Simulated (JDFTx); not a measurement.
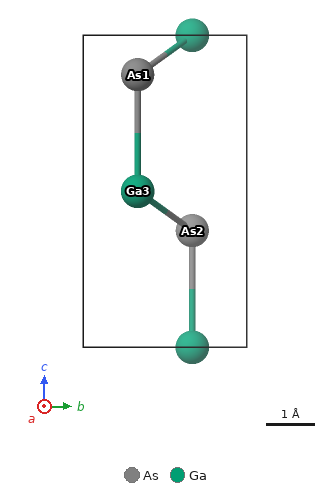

The structure as given in the input (ball-and-stick view of the cell of the calculation, along the a axis; atoms are numbered from 1 in the order of the input). Near neighbours in the crystal (not all of them lie inside the picture): As has 4 Ga at 2.45 to 2.46 Å; Ga has 4 As at 2.45 to 2.46 Å.

# Run report: GaAs, band-structure run

- system: GaAs (P6₃mc, 4 atoms in the cell)
- method: Kohn-Sham DFT of a periodic cell, BLYP, PseudoDojo-SR-PBE-0.5-standard, no spin polarisation (JDFTx 1.7.0 (patched build))

The structure derives from a Materials Project entry.

**The input**
```
lattice Hexagonal 7.5467921916 12.4459425960
coords-type Lattice
ion As     0.6666666667     0.3333333333     0.8740159000 1
ion As     0.3333333333     0.6666666667     0.3740159000 1
ion Ga     0.6666666667     0.3333333333     0.4999841000 1
ion Ga     0.3333333333     0.6666666667     0.9999841000 1

ion-species pseudo/As.upf
ion-species pseudo/Ga.upf
elec-cutoff 42 336
elec-ex-corr gga-x-b88 gga-c-lyp
elec-smearing Fermi 0.0018374661
elec-n-bands 37
electronic-minimize nIterations 30 energyDiffThreshold 1e-06
davidson-band-ratio 1.3
forces-output-coords Cartesian
include path.kpoints
symmetries none
fix-electron-density run.$VAR

dump-name bands.$VAR
dump End Ecomponents EigStats BandEigs Kpoints Forces
```

**File path.kpoints**
```
kpoint +0.0000000000 +0.0000000000 +0.0000000000 0.020000000000
kpoint +0.0833333333 +0.0000000000 +0.0000000000 0.020000000000
kpoint +0.1666666667 +0.0000000000 +0.0000000000 0.020000000000
kpoint +0.2500000000 +0.0000000000 +0.0000000000 0.020000000000
kpoint +0.3333333333 +0.0000000000 +0.0000000000 0.020000000000
kpoint +0.4166666667 +0.0000000000 +0.0000000000 0.020000000000
kpoint +0.5000000000 +0.0000000000 +0.0000000000 0.020000000000
kpoint +0.4444444444 +0.1111111111 +0.0000000000 0.020000000000
kpoint +0.3888888889 +0.2222222222 +0.0000000000 0.020000000000
kpoint +0.3333333333 +0.3333333333 +0.0000000000 0.020000000000
kpoint +0.2916666667 +0.2916666667 +0.0000000000 0.020000000000
kpoint +0.2500000000 +0.2500000000 +0.0000000000 0.020000000000
kpoint +0.2083333333 +0.2083333333 +0.0000000000 0.020000000000
kpoint +0.1666666667 +0.1666666667 +0.0000000000 0.020000000000
kpoint +0.1250000000 +0.1250000000 +0.0000000000 0.020000000000
kpoint +0.0833333333 +0.0833333333 +0.0000000000 0.020000000000
kpoint +0.0416666667 +0.0416666667 +0.0000000000 0.020000000000
kpoint +0.0000000000 +0.0000000000 +0.0000000000 0.020000000000
kpoint +0.0000000000 +0.0000000000 +0.1666666667 0.020000000000
kpoint +0.0000000000 +0.0000000000 +0.3333333333 0.020000000000
kpoint +0.0000000000 +0.0000000000 +0.5000000000 0.020000000000
kpoint +0.0714285714 +0.0000000000 +0.5000000000 0.020000000000
kpoint +0.1428571429 +0.0000000000 +0.5000000000 0.020000000000
kpoint +0.2142857143 +0.0000000000 +0.5000000000 0.020000000000
kpoint +0.2857142857 +0.0000000000 +0.5000000000 0.020000000000
kpoint +0.3571428571 +0.0000000000 +0.5000000000 0.020000000000
kpoint +0.4285714286 +0.0000000000 +0.5000000000 0.020000000000
kpoint +0.5000000000 +0.0000000000 +0.5000000000 0.020000000000
kpoint +0.4583333333 +0.0833333333 +0.5000000000 0.020000000000
kpoint +0.4166666667 +0.1666666667 +0.5000000000 0.020000000000
kpoint +0.3750000000 +0.2500000000 +0.5000000000 0.020000000000
kpoint +0.3333333333 +0.3333333333 +0.5000000000 0.020000000000
kpoint +0.2962962963 +0.2962962963 +0.5000000000 0.020000000000
kpoint +0.2592592593 +0.2592592593 +0.5000000000 0.020000000000
kpoint +0.2222222222 +0.2222222222 +0.5000000000 0.020000000000
kpoint +0.1851851852 +0.1851851852 +0.5000000000 0.020000000000
kpoint +0.1481481481 +0.1481481481 +0.5000000000 0.020000000000
kpoint +0.1111111111 +0.1111111111 +0.5000000000 0.020000000000
kpoint +0.0740740741 +0.0740740741 +0.5000000000 0.020000000000
kpoint +0.0370370370 +0.0370370370 +0.5000000000 0.020000000000
kpoint +0.0000000000 +0.0000000000 +0.5000000000 0.020000000000
kpoint +0.5000000000 +0.0000000000 +0.5000000000 0.020000000000
kpoint +0.5000000000 +0.0000000000 +0.3750000000 0.020000000000
kpoint +0.5000000000 +0.0000000000 +0.2500000000 0.020000000000
kpoint +0.5000000000 +0.0000000000 +0.1250000000 0.020000000000
kpoint +0.5000000000 +0.0000000000 +0.0000000000 0.020000000000
kpoint +0.3333333333 +0.3333333333 +0.0000000000 0.020000000000
kpoint +0.3333333333 +0.3333333333 +0.1666666667 0.020000000000
kpoint +0.3333333333 +0.3333333333 +0.3333333333 0.020000000000
kpoint +0.3333333333 +0.3333333333 +0.5000000000 0.020000000000
```

Launch command:
```bash
jdftx -c 1 -i bands.in -o bands.out
```

**Log**
```
*************** JDFTx 1.7.0 (patched build) ***************

Input parsed successfully to the following command list (including defaults):
[... the input with its defaults ...]

---------- Initializing the Grid ----------
R =
[      7.54679      -3.7734            0  ]
[            0      6.53571            0  ]
[            0            0      12.4459  ]
unit cell volume = 613.88
G =
[   0.832564   0.480681         -0  ]
[          0   0.961362          0  ]
[          0         -0   0.504838  ]
Minimum fftbox size, Smin = [  64  64  104  ]
Chosen fftbox size, S = [  64  64  108  ]

---------- Initializing tighter grid for wavefunction operations ----------
R =
[      7.54679      -3.7734            0  ]
[            0      6.53571            0  ]
[            0            0      12.4459  ]
unit cell volume = 613.88
G =
[   0.832564   0.480681         -0  ]
[          0   0.961362          0  ]
[          0         -0   0.504838  ]
Minimum fftbox size, Smin = [  48  48  76  ]
Chosen fftbox size, S = [  48  48  80  ]

---------- Exchange Correlation functional ----------
Initialized LibXC exchange functional 'Becke 88'
Initialized LibXC correlation functional 'Lee, Yang & Parr'

---------- Setting up pseudopotentials ----------
Width of ionic core gaussian charges (only for fluid interactions / plotting) set to 0

Reading pseudopotential file 'pseudo/As.upf':
  'As' pseudopotential, 'PBE' functional
  Generated using ONCVPSP code by D. R. Hamann
  15 valence electrons, 3 orbitals, 6 projectors, 1001 radial grid points, with lMax = 2
    3D    l: 2   occupation: 10.0   eigenvalue: -1.493697
    4S    l: 0   occupation:  2.0   eigenvalue: -0.532653
    4P    l: 1   occupation:  3.0   eigenvalue: -0.190913
  Core radius for overlap checks: 1.74 bohrs.

Reading pseudopotential file 'pseudo/Ga.upf':
  'Ga' pseudopotential, 'PBE' functional
  Generated using ONCVPSP code by D. R. Hamann
  13 valence electrons, 3 orbitals, 6 projectors, 1001 radial grid points, with lMax = 2
    3D    l: 2   occupation: 10.0   eigenvalue: -0.703915
    4S    l: 0   occupation:  2.0   eigenvalue: -0.328859
    4P    l: 1   occupation:  1.0   eigenvalue: -0.094784
  Core radius for overlap checks: 1.84 bohrs.

Initialized 2 species with 4 total atoms.

Folded 50 k-points by 1x1x1 to 50 k-points.

---------- Setting up k-points, bands, fillings ----------
No reducable k-points.
Computing the number of bands and number of electrons
Calculating initial fillings.
nElectrons:  56.000000   nBands: 37   nStates: 50

----- Setting up reduced wavefunction bases (one per k-point) -----
average nbasis = 7968.520 , ideal nbasis = 7980.887

---------- Setting up ewald sum ----------
Optimum gaussian width for ewald sums = 2.691087 bohr.
Real space sum over 1089 unit cells with max indices [  5  5  4  ]
Reciprocal space sum over 2873 terms with max indices [  6  6  8  ]

---------- Allocating electronic variables ----------
Reading n from file 'run.n' ... done
Initializing wave functions:  linear combination of atomic orbitals
Note: number of bands (37) exceeds available atomic orbitals (36)

----------- Band structure minimization -------------
Minimization will be done independently for each quantum number.

---- Minimization of quantum number:     0  [ +0.0000000 +0.0000000 +0.0000000 ]  0.040000000 ----
BandDavidson: Iter:   0  Eband: -0.195888680761470
BandDavidson: Iter:   1  Eband: -0.217223170852211  dEband: -2.133449e-02
BandDavidson: Iter:   2  Eband: -0.221172041982169  dEband: -3.948871e-03
BandDavidson: Iter:   3  Eband: -0.223869968813467  dEband: -2.697927e-03
[... 742 lines of inner loops ...]
BandDavidson: Iter:   9  Eband: -0.226815415632313  dEband: -1.821916e-06
BandDavidson: Iter:  10  Eband: -0.226816269860757  dEband: -8.542284e-07
BandDavidson: Converged (dEband<1.000000e-06)
	FillingsUpdate:  mu: +0.344314409  nElectrons: 56.000000
WARNING: these k-points are no uniform mesh, so that mu and the fillings of partly filled bands are only those of these points: take mu from the calculation that made the density or potential.

Dumping 'bands.eigStats' ...
	eMin: -0.948003 at state 17 ( [ +0.000000 +0.000000 +0.000000 ] spin 0 )
	HOMO: +0.338819 at state 0 ( [ +0.000000 +0.000000 +0.000000 ] spin 0 )
	mu  : +0.344314
	LUMO: +0.348138 at state 17 ( [ +0.000000 +0.000000 +0.000000 ] spin 0 )
	eMax: +0.739209 at state 41 ( [ +0.500000 +0.000000 +0.500000 ] spin 0 )
	HOMO-LUMO gap: +0.009320
	Optical gap  : +0.009320 at state 17 ( [ +0.000000 +0.000000 +0.000000 ] spin 0 )
Done!
```

**Results in brief**

| quantity | value |
| --- | --- |
| outcome | converged |
| space group (tolerance 0.01 Å) | P6₃mc (186) |
| electrons treated | 56 |
| Fermi energy of the self-consistent step | 9.366 eV |
| gap on the band path | 0.25 eV |
| hardware | 1 thread of Arm Neoverse V1, 24 GiB of memory available, shared host |
| wall time | 3.6 min |
| peak memory | 0.36 GiB |

Points of doubt noted for this run: coarse mesh. The k-point mesh is coarse for a cell of this size, so the results may not be converged.
